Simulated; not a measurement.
# Atoms in Ge₂Sb₂Te₅

Ge₂Sb₂Te₅ in the trigonal space group P3̄m1, with a = 4.225 Å and c = 16.872 Å. Cell and atoms were relaxed with PBEsol.

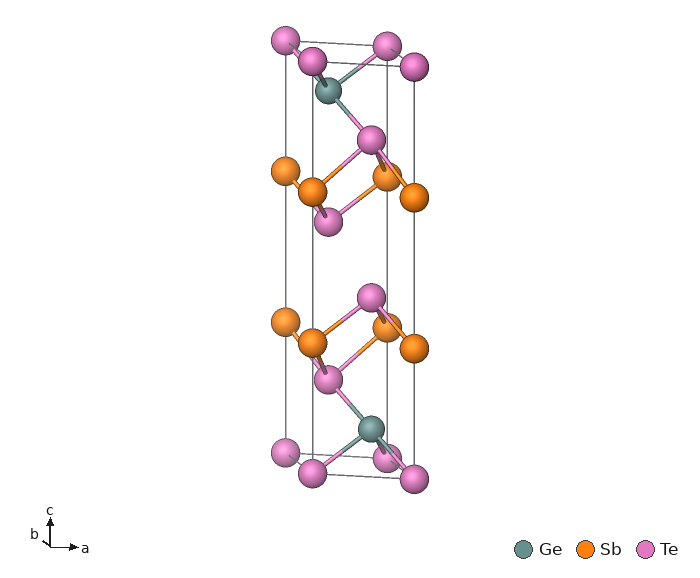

The frame is the conventional cell.

Each Ge has six Te neighbours, 2.95–2.97 Å away, at the corners of an octahedron. Each Sb has six Te neighbours, three at 2.98 Å and three at 3.15 Å, at the corners of an octahedron. Of the 5 Te atoms in the cell, 1 has six Ge neighbours, 2.97 Å away, at the corners of an octahedron. 2 have three Sb and three Ge neighbours, three at 2.95 Å and three at 3.15 Å, at the corners of a distorted octahedron. The other 2 have three Sb neighbours, 2.98 Å away. The bonds drawn link the atoms into layers; none run from one layer to the next.

The conventional cell holds 1 formula unit in 260.8 Å³, which makes a density of 6.54 g/cm³. The run says nothing on whether this crystal structure is the stable one.

Run time: 45 s on 4 threads of Arm Neoverse V1, shared host (cell relaxation, PBEsol, Ge2Sb2Te5, 9 atoms, k-mesh 9×9×2, cutoff 420 eV).
